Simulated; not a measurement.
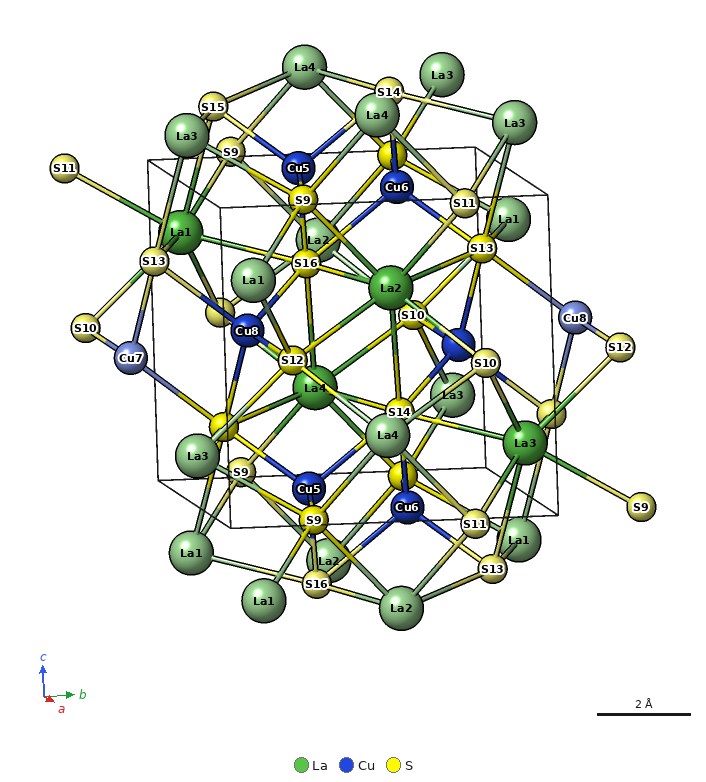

**Figure 1.** The structure as given in the input (ball-and-stick view of the cell of the calculation, seen slightly off an axis; neighbours outside the cell are drawn fainter; atoms are numbered from 1 in the order of the input).

**Run report: LaCuS₂, field-gradient calculation**

The run: field-gradient calculation of LaCuS₂ (P2₁/c, 16 atoms in the cell). Method and program: DFT, r2SCAN, plane-wave PAW, default files, scalar-relativistic, frozen cores, no spin polarisation.

The structure derives from a Materials Project entry. It belongs to a series of runs on one base structure; here: functional r2SCAN. Figures and captions count atoms from 1; the log counts them from 0 in places.

### Input file
```yaml
crystal:
  lattice:
    - [6.593423454, 0.0, 0.0]
    - [0.0, 7.29905665, 0.0]
    - [-0.9574300103, 0.0, 6.8729512005]
  atoms:
    - { symbol: La, position: [0.1887216, 0.05314306, 0.80010051] }
    - { symbol: La, position: [0.8112784, 0.55314306, 0.69989949] }
    - { symbol: La, position: [0.8112784, 0.94685694, 0.19989949] }
    - { symbol: La, position: [0.1887216, 0.44685694, 0.30010051] }
    - { symbol: Cu, position: [0.56949847, 0.33590444, 0.04640961] }
    - { symbol: Cu, position: [0.43050153, 0.66409556, 0.95359039] }
    - { symbol: Cu, position: [0.43050153, 0.83590444, 0.45359039] }
    - { symbol: Cu, position: [0.56949847, 0.16409556, 0.54640961] }
    - { symbol: S, position: [0.90671154, 0.27403527, 0.0010243] }
    - { symbol: S, position: [0.09328846, 0.77403527, 0.4989757] }
    - { symbol: S, position: [0.09328846, 0.72596473, 0.9989757] }
    - { symbol: S, position: [0.90671154, 0.22596473, 0.5010243] }
    - { symbol: S, position: [0.58646016, 0.88378258, 0.77598195] }
    - { symbol: S, position: [0.58646016, 0.61621742, 0.27598195] }
    - { symbol: S, position: [0.41353984, 0.11621742, 0.22401805] }
    - { symbol: S, position: [0.41353984, 0.38378258, 0.72401805] }
kpoints:
  mp_grid: { grid: [5, 4, 4] }
scf:
  occupations: { method: fermi_dirac, width: 0.02 }
hamiltonian:
  xc: r2scan
  pseudopotentials: { kind: paw, frozen_core: stored }
output:
  forces: true
  stress: true
  populations: true
  efg: { quadrupole_moments_barn: { La: 0.206, Cu: -0.22, S: -0.0694 } }
```

Machine: 1 thread of Intel Xeon (Granite Rapids), 64 GiB of memory available, shared host.

Launched with:
```bash
dft run input.yaml --threads 1 --pin off --max-ram 3072MiB --backend cpu --events-out ev --progress --plain --runs-dir out
```

### What the program printed
```
La: projections on atomic orbitals take those of the free atom [Kr 4d10] 4f0 5s2 5p6 5d1 6s2, of charge +0.00 (hamiltonian.pseudopotentials.projection_atoms); the dataset's partial waves leave at most 1.9e-5 of an orbital's norm unspanned inside its sphere
La: output.efg is read without spin–orbit coupling, which moves field gradients at and beside such atoms by some per cent and up to a factor of two; PAW files take it under magnetization.noncollinear and magnetization.spin_orbit
Engine: dft, x86_64-unknown-linux-gnu
Pseudopotentials: kind: paw
Pseudopotential: La, paw, valence charge 11, recommended cutoff 500 eV (meta_gga), La.paw
Pseudopotential: Cu, paw, valence charge 19, recommended cutoff 500 eV (meta_gga), Cu.paw
Pseudopotential: S, paw, valence charge 6, recommended cutoff 500 eV (meta_gga), S.paw
Functional definition: r2SCAN
  parameter k0 = 0.174
  parameter k1 = 0.065
  parameter a1 = 4.9479
  exchange = r2scan_x(k0 = k0, k1 = k1, a1 = a1)
  correlation = r2scan_c
Crystal: 16 atoms, lattice volume = 330.766 Å³
Basis set: ecut = 500 eV, 8405 PW (Γ), exchange–correlation on 200×216×216 points (64 copies of the dense FFT grid, shifted against one another)
Bands: 101, of which v1, the nominal top of the filled ones, is band 84 counted from 1 (83 counted from 0)
Symmetry: 4 space group operations
Space group: P21/c (ITA 14), of the structure as read, at distance tolerance 6.9e-5 Å
k-points: 33 of 80
Non-local potential: La, projectors of the file, l = 0: 3, l = 1: 2, l = 2: 2, l = 3: 3
Non-local potential: Cu, projectors of the file, l = 0: 3, l = 1: 2, l = 2: 3, l = 3: 1
Non-local potential: S, projectors of the file, l = 0: 2, l = 1: 2, l = 2: 2
PAW form: soft (Blöchl's): semilocal exchange-correlation on the pseudo side does not see the compensation charge
PAW frozen core: La, as the file was generated: the input asks for it (`frozen_core: stored`)
PAW frozen core: Cu, as the file was generated: the input asks for it (`frozen_core: stored`)
PAW frozen core: S, as the file was generated: the input asks for it (`frozen_core: stored`)
PAW one-centre angular grid: La, 974 points (default); XC on 160 Gauss nodes
PAW one-centre angular grid: Cu, 590 points (default); XC on 160 Gauss nodes
PAW one-centre angular grid: S, 302 points (default); XC on 160 Gauss nodes
Initial density: superposition of atomic densities (neutral atoms: chi_scale 0, normalization atom), corrected by the library's trained network
Initial wavefunctions: pseudopotential atomic-orbital guess
Functional: x = r2scan, c = r2scan; τ floored in thin density (d = 2e-4 eV/Å³)
SCF iter   1: F=—  HF=-58857.263172 eV  |F-HF|=—  |Δ(HF+E_count)|=         —  Δρ=2.45e-2  dr2=1.56e0  dr2_τ=6.86e-2  ethr=1.77e-3  ⟨swp⟩=8.6  Hψ=13906  notcnv=0  defer=55
preconditioner: auto → Resta (q_TF=auto, 2.437 Å⁻¹)  ε∞=6.6  [insulator: Δε(μ)=1.693 eV  Ē_g=9.735 eV  σ=0.020 eV  W_gap=1.00  n_scr=80 (ndim 8)  ℏωp=23.1 eV  f_vac=0.000  D(μ)=0.00/eV (n_scr^D=0)  ε∞_Penn≈6.6]
SCF iter   2: F=—  HF=-58857.500690 eV  |F-HF|=—  |Δ(HF+E_count)|=   2.38e-1  Δρ=1.97e-2  dr2=7.56e-1  dr2_τ=1.14e-2  ethr=9.30e-4  ⟨swp⟩=4.1  Hψ=6926  notcnv=0  defer=415
SCF iter   3: F=—  HF=-58857.299101 eV  |F-HF|=—  |Δ(HF+E_count)|=   2.02e-1  Δρ=6.26e-3  dr2=1.32e-1  dr2_τ=1.26e-3  ethr=4.50e-4  ⟨swp⟩=3.0  Hψ=4530  notcnv=0  defer=415
SCF iter   4: F=—  HF=-58857.278098 eV  |F-HF|=—  |Δ(HF+E_count)|=   2.10e-2  Δρ=1.07e-3  dr2=2.61e-3  dr2_τ=1.19e-4  ethr=7.86e-5  ⟨swp⟩=4.5  Hψ=5768  notcnv=0  defer=415
SCF iter   5: F=—  HF=-58857.279813 eV  |F-HF|=—  |Δ(HF+E_count)|=   1.72e-3  Δρ=4.59e-4  dr2=7.73e-4  dr2_τ=1.73e-5  ethr=1.56e-6  ⟨swp⟩=2.0  Hψ=5308  notcnv=0  defer=415
SCF iter   6: F=—  HF=-58857.279931 eV  |F-HF|=—  |Δ(HF+E_count)|=   1.18e-4  Δρ=9.79e-5  dr2=4.68e-5  dr2_τ=1.41e-6  ethr=4.60e-7  ⟨swp⟩=2.0  Hψ=5055  notcnv=0  defer=415
SCF iter   7: F=—  HF=-58857.280274 eV  |F-HF|=—  |Δ(HF+E_count)|=   3.43e-4  Δρ=9.78e-5  dr2=3.33e-5  dr2_τ=1.67e-7  ethr=2.79e-8  ⟨swp⟩=2.0  Hψ=5576  notcnv=0  defer=415
SCF iter   8: F=—  HF=-58857.280272 eV  |F-HF|=—  |Δ(HF+E_count)|=   2.29e-6  Δρ=7.54e-6  dr2=2.24e-7  dr2_τ=4.79e-9  ethr=1.98e-8  ⟨swp⟩=2.0  Hψ=4370  notcnv=0  defer=415
SCF iter   9: F=-58857.280272 eV  HF=-58857.280272 eV  |F-HF|=7.28e-12  |Δ(HF+E_count)|=   1.38e-7  Δρ=2.18e-6  dr2=1.96e-8  dr2_τ=1.33e-9  ethr=5.95e-11  ⟨swp⟩=15.8  Hψ=19162  notcnv=0
SCF 1 converged in 9 iterations: F = -58857.280272 eV  dr2 = 1.96e-8
  greatest PAW one-centre occupation: 1.000 electrons in one spin orbital (limit 2), on the Cu atom at site 7 (counted from 0), in its partial waves of l = 0
```

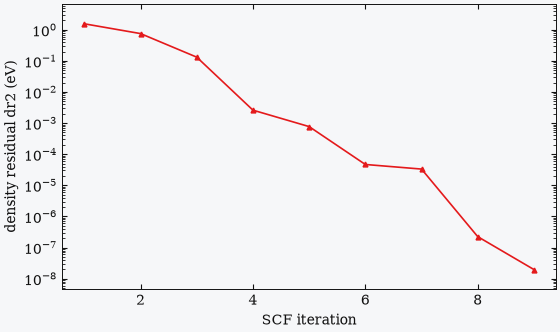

**Figure 2.** Convergence of the self-consistent field: density residual dr2 against the SCF iteration. The residual falls at every step.

```
SCF converged after 9 iterations
Free energy (F): -58857.280272 eV
Harris-Foulkes:  -58857.280272 eV  (|F-HF|=7.28e-12)
Internal energy: -58857.280272 eV  (E = F + TS)
E sigma→0 (E₀):  -58857.280272 eV
Fermi energy:    10.805033 eV
--- Per-component energies (eV) ---
  E_band       = -2053.877273
  E_kinetic    = 2828.887678
  E_local      = -27311.475546  (includes V_loc(G=0)·N_el)
  E_nonlocal   = 2220.100285
  E_hartree    = 12160.305416
  E_xc         = -1601.085785
  E_vxc        = -1897.100279  (∫ρ·V_xc dr)
  E_paw        = -33372.601167  (= ΣΔE_a)
  E_vpaw       = -2316.537174  (= ΣTr[D̂ρ^β])
  E_aug_tail   = 0.000589  (compensation charges beyond the density's cutoff)
  E_vtau       = 101.627840  (kinetic-family band-sum trace: ∫τ·v_τ [+ j·A + Jᵃ·Aᵃ] dr)
  E_ewald      = -13781.411742
  E_smearing   = -0.000000  (= −TS)
  E_closure    = -0.000000  (closes the sum)
  Σ components = -58857.280272   (vs F -58857.280272, Δ=0.00e0)
--- Forces (eV/Å), atoms counted from 1 ---
  atom   1  La    -0.00328665     0.00407683     0.00428032
  atom   2  La     0.00328665     0.00407683    -0.00428032
  atom   3  La     0.00328665    -0.00407683    -0.00428032
  atom   4  La    -0.00328665    -0.00407683     0.00428032
  atom   5  Cu     0.03558560     0.00986147     0.00387224
  atom   6  Cu    -0.03558560    -0.00986147    -0.00387224
  atom   7  Cu    -0.03558560     0.00986147    -0.00387224
  atom   8  Cu     0.03558560    -0.00986147     0.00387224
  atom   9  S      0.00009601    -0.00262041     0.00704294
  atom  10  S     -0.00009601    -0.00262041    -0.00704294
  atom  11  S     -0.00009601     0.00262041    -0.00704294
  atom  12  S      0.00009601     0.00262041     0.00704294
  atom  13  S     -0.00517649    -0.00980470    -0.00212368
  atom  14  S     -0.00517649     0.00980470    -0.00212368
  atom  15  S      0.00517649     0.00980470     0.00212368
  atom  16  S      0.00517649    -0.00980470     0.00212368
  max |Σ_I F_I| component: 1.73e-18 eV/Å
--- Stress (GPa, compression-positive) ---
        0.216475       0.000000       0.011039
        0.000000       0.380895       0.000000
        0.011039       0.000000       0.121296
  P = ⅓ Tr σ = 0.2396 GPa (2.396 kbar)
--- PAW observables at the nuclei: V_zz in 10²¹ V/m², potentials from the cell's mean, atoms counted from 1 ---
  atom   1  La V_zz =    -8.522616   η = 0.0875   by run symmetry: allowed   C_q = -42.4516 MHz
            electrostatic potential = -9873.703699 V   contact ρ = none
  atom   2  La V_zz =    -8.522616   η = 0.0875   by run symmetry: allowed   C_q = -42.4516 MHz
            electrostatic potential = -9873.703699 V   contact ρ = none
  atom   3  La V_zz =    -8.522616   η = 0.0875   by run symmetry: allowed   C_q = -42.4516 MHz
            electrostatic potential = -9873.703699 V   contact ρ = none
  atom   4  La V_zz =    -8.522616   η = 0.0875   by run symmetry: allowed   C_q = -42.4516 MHz
            electrostatic potential = -9873.703699 V   contact ρ = none
  atom   5  Cu V_zz =    +2.533005   η = 0.1983   by run symmetry: allowed   C_q = -13.4745 MHz
            electrostatic potential = -3758.562180 V   contact ρ = none
  atom   6  Cu V_zz =    +2.533005   η = 0.1983   by run symmetry: allowed   C_q = -13.4745 MHz
            electrostatic potential = -3758.562180 V   contact ρ = none
  atom   7  Cu V_zz =    +2.533005   η = 0.1983   by run symmetry: allowed   C_q = -13.4745 MHz
            electrostatic potential = -3758.562180 V   contact ρ = none
  atom   8  Cu V_zz =    +2.533005   η = 0.1983   by run symmetry: allowed   C_q = -13.4745 MHz
            electrostatic potential = -3758.562180 V   contact ρ = none
  atom   9  S  V_zz =    +4.827185   η = 0.5922   by run symmetry: allowed   C_q = -8.1004 MHz
            electrostatic potential = -1637.316145 V   contact ρ = none
  atom  10  S  V_zz =    +4.827185   η = 0.5922   by run symmetry: allowed   C_q = -8.1004 MHz
            electrostatic potential = -1637.316145 V   contact ρ = none
  atom  11  S  V_zz =    +4.827185   η = 0.5922   by run symmetry: allowed   C_q = -8.1004 MHz
            electrostatic potential = -1637.316145 V   contact ρ = none
  atom  12  S  V_zz =    +4.827185   η = 0.5922   by run symmetry: allowed   C_q = -8.1004 MHz
            electrostatic potential = -1637.316145 V   contact ρ = none
  atom  13  S  V_zz =    +8.381078   η = 0.3590   by run symmetry: allowed   C_q = -14.0642 MHz
            electrostatic potential = -1636.613252 V   contact ρ = none
  atom  14  S  V_zz =    +8.381078   η = 0.3590   by run symmetry: allowed   C_q = -14.0642 MHz
            electrostatic potential = -1636.613252 V   contact ρ = none
  atom  15  S  V_zz =    +8.381078   η = 0.3590   by run symmetry: allowed   C_q = -14.0642 MHz
            electrostatic potential = -1636.613252 V   contact ρ = none
  atom  16  S  V_zz =    +8.381078   η = 0.3590   by run symmetry: allowed   C_q = -14.0642 MHz
            electrostatic potential = -1636.613252 V   contact ρ = none
--- Band table (eV; the first three rows and the last of 33) ---
  k-point 0: bands = ["-105.5131", "-105.5131", "-105.5114", "-105.5114", "-61.4231", "-61.4230", "-61.4136", "-61.4135", "-61.3882", "-61.3882", "-61.3778", "-61.3778", "-61.3057", "-61.3055", "-61.3041", "-61.3038", "-23.2067", "-23.1811", "-23.1718", "-23.1686", "-7.1703", "-7.0738", "-7.0335", "-6.7167", "-6.6804", "-6.6495", "-6.6381", "-6.5537", "-6.5519", "-6.5279", "-6.5132", "-6.4654", "-3.7229", "-2.9531", "-2.8570", "-2.8474", "-2.5177", "-2.1406", "-1.9702", "-1.9461", "4.0756", "4.5305", "5.3609", "5.4423", "5.5400", "5.7068", "5.8460", "6.1811", "6.1889", "6.3190", "6.3569", "6.4796", "6.5490", "6.6135", "6.6375", "6.6837", "6.7976", "6.8042", "6.8590", "7.0499", "7.1651", "7.4723", "7.5584", "7.8665", "7.9010", "7.9433", "8.0264", "8.1646", "8.2006", "8.3581", "8.4457", "8.4492", "8.4792", "8.5136", "8.7130", "8.8057", "8.8333", "8.8892", "9.0098", "9.0389", "9.3787", "9.4393", "9.8449", "10.0505", "11.5592", "12.5148", "12.6162", "12.6536", "12.7108", "12.7951", "12.8321", "12.8447", "12.8969", "12.9226", "12.9421", "12.9683", "13.0032", "13.0182", "13.0238", "13.0508", "13.1147"]
  k-point 1: bands = ["-105.5131", "-105.5131", "-105.5114", "-105.5114", "-61.4231", "-61.4230", "-61.4136", "-61.4135", "-61.3882", "-61.3882", "-61.3778", "-61.3778", "-61.3057", "-61.3055", "-61.3040", "-61.3039", "-23.2025", "-23.1835", "-23.1727", "-23.1696", "-7.1217", "-7.0235", "-6.9974", "-6.8150", "-6.7431", "-6.6518", "-6.6066", "-6.5728", "-6.5368", "-6.5356", "-6.5177", "-6.5085", "-3.5302", "-2.9460", "-2.9292", "-2.8511", "-2.4035", "-2.1727", "-2.0650", "-2.0287", "4.2192", "4.6235", "5.2345", "5.2584", "5.7365", "5.7565", "6.0073", "6.0871", "6.1443", "6.2282", "6.3800", "6.5238", "6.5844", "6.5882", "6.6378", "6.7789", "6.7810", "6.8168", "6.8302", "7.1119", "7.2923", "7.4334", "7.4449", "7.7072", "7.7513", "7.9269", "8.0222", "8.1838", "8.2260", "8.2718", "8.3810", "8.4178", "8.4521", "8.6462", "8.6736", "8.7199", "8.8660", "9.0611", "9.0949", "9.1131", "9.2683", "9.4662", "9.6337", "9.7695", "11.7626", "12.2769", "12.5514", "12.6911", "12.7544", "12.8046", "12.8198", "12.8874", "12.9051", "12.9329", "12.9392", "12.9601", "13.0131", "13.0529", "13.0530", "13.0797", "13.1153"]
  k-point 2: bands = ["-105.5131", "-105.5131", "-105.5114", "-105.5114", "-61.4231", "-61.4231", "-61.4135", "-61.4135", "-61.3882", "-61.3882", "-61.3778", "-61.3778", "-61.3056", "-61.3056", "-61.3039", "-61.3039", "-23.1924", "-23.1924", "-23.1717", "-23.1717", "-6.9925", "-6.9925", "-6.9451", "-6.9451", "-6.7382", "-6.7382", "-6.6316", "-6.6316", "-6.5295", "-6.5295", "-6.5051", "-6.5051", "-3.1526", "-3.1526", "-2.9029", "-2.9029", "-2.2059", "-2.2059", "-2.1887", "-2.1887", "4.5105", "4.5105", "5.3372", "5.3372", "5.6017", "5.6017", "6.0094", "6.0094", "6.1748", "6.1748", "6.5350", "6.5350", "6.5564", "6.5564", "6.7220", "6.7220", "6.8727", "6.8727", "7.1284", "7.1284", "7.3449", "7.3449", "7.4266", "7.4266", "7.6927", "7.6927", "8.0934", "8.0934", "8.2326", "8.2326", "8.3521", "8.3521", "8.4366", "8.4366", "8.9178", "8.9178", "9.0336", "9.0336", "9.0748", "9.0748", "9.2440", "9.2440", "9.6649", "9.6649", "11.7791", "11.7791", "12.6512", "12.6512", "12.7980", "12.7980", "12.8837", "12.8837", "12.9327", "12.9327", "12.9950", "12.9950", "13.0350", "13.0350", "13.0934", "13.0934", "13.1155"]
  k-point 32: bands = ["-105.5131", "-105.5131", "-105.5114", "-105.5114", "-61.4231", "-61.4231", "-61.4135", "-61.4135", "-61.3882", "-61.3882", "-61.3778", "-61.3778", "-61.3056", "-61.3056", "-61.3039", "-61.3039", "-23.1902", "-23.1902", "-23.1739", "-23.1739", "-7.0812", "-7.0812", "-6.9682", "-6.9682", "-6.7187", "-6.7187", "-6.5713", "-6.5713", "-6.5211", "-6.5211", "-6.4839", "-6.4839", "-3.0498", "-3.0498", "-2.9259", "-2.9259", "-2.2703", "-2.2703", "-2.1850", "-2.1850", "4.5808", "4.5808", "5.2298", "5.2298", "5.7278", "5.7278", "5.8983", "5.8983", "6.0801", "6.0801", "6.3367", "6.3367", "6.5561", "6.5561", "6.7184", "6.7184", "6.9509", "6.9509", "7.0778", "7.0778", "7.4711", "7.4711", "7.7194", "7.7194", "7.8296", "7.8296", "8.1202", "8.1202", "8.2148", "8.2148", "8.3535", "8.3535", "8.5511", "8.5511", "8.5761", "8.5761", "8.8481", "8.8481", "9.1011", "9.1011", "9.3063", "9.3063", "9.4563", "9.4563", "12.0913", "12.0913", "12.4626", "12.4626", "12.6911", "12.6911", "12.8112", "12.8112", "12.9698", "12.9698", "13.0230", "13.0230", "13.0649", "13.0649", "13.0960", "13.0960", "13.1620"]
--- Löwdin populations: 16 sites ---
  site symbol       q [e]
     0     La     10.5067
     1     La     10.5067
     2     La     10.5067
     3     La     10.5067
     4     Cu     18.3500
     5     Cu     18.3500
     6     Cu     18.3500
     7     Cu     18.3500
     8      S      6.4146
     9      S      6.4146
    10      S      6.4146
    11      S      6.4146
    12      S      6.5402
    13      S      6.5402
    14      S      6.5402
    15      S      6.5402
  spilling = 0.004487 (of n_electrons = 168.000000)
```

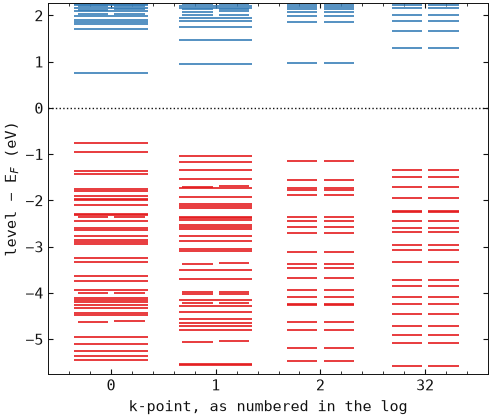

**Figure 3.** Kohn–Sham levels near the Fermi level (dotted) at the few k-points that the log prints; levels within 0.02 eV of each other stand side by side. Among these points the highest filled and lowest empty levels are 1.51 eV apart, which is the gap on the mesh.

### Results in brief

- outcome: converged
- space group (tolerance 0.01 Å): P2₁/c (14)
- electrons treated: 168
- free energy: −58857.2803 eV
- Fermi energy: 10.805 eV
- gap on the k-point mesh: 1.51 eV
- pressure: 0.24 GPa
- field gradient V_zz (10²¹ V/m²): La −8.52, La −8.52, La −8.52, La −8.52, Cu 2.53, Cu 2.53, Cu 2.53, Cu 2.53 (the first 8 of 16 sites)
- largest force (length of the vector), held atoms and coordinates included: 0.037 eV/Å
- wall time: 2 min
- peak memory: 1.7 GiB

### Notes

Warnings of the run: the field gradients leave out spin–orbit coupling.
